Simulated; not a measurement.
# The band structure of TlSbTe₂ by LDA and PBEsol

TlSbTe₂ (space group R3̄m, No. 166), with a = 4.418 Å and c = 22.987 Å. The same cell and path were run with LDA and PBEsol. Each set has its zero at its own valence-band top.

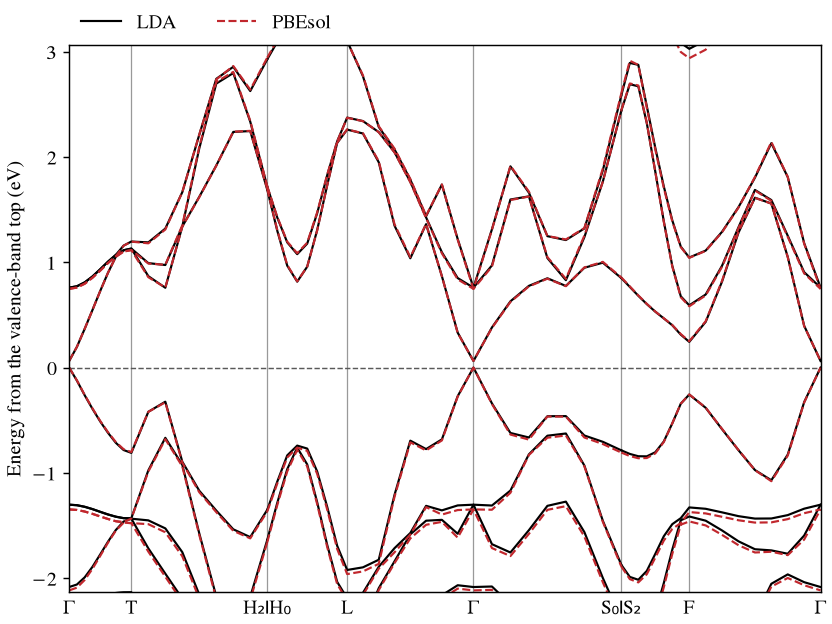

| functional | gap on the path (eV) | smallest vertical gap (eV) | valence top | conduction bottom |
| --- | --- | --- | --- | --- |
| LDA | 0.06 | 0.06 | Γ | Γ |
| PBEsol | 0.06 | 0.06 | Γ | Γ |

The gaps agree to within 0.01 eV. Both band edges stay at the same points. No spin–orbit coupling is included, which for Tl and Te changes the bands noticeably.

Unless a measurement is named, the values are calculated.

Measured cost of the runs behind these results (TlSbTe2, 4 atoms, k-mesh 9×9×9, cutoff 420 eV), all on 2 threads of Intel Xeon Platinum 8488C (Sapphire Rapids), shared host:

| run | level | dense mesh | wall time |
| --- | --- | --- | --- |
| cell relaxation | PBEsol | – | 35 s |
| SCF, dense-mesh levels and bands, from a saved state | PBEsol | 18×18×18 | 47 s |
| SCF | LDA | – | 12 s |
| SCF, dense-mesh levels and bands, from a saved state | LDA | 18×18×18 | 55 s |
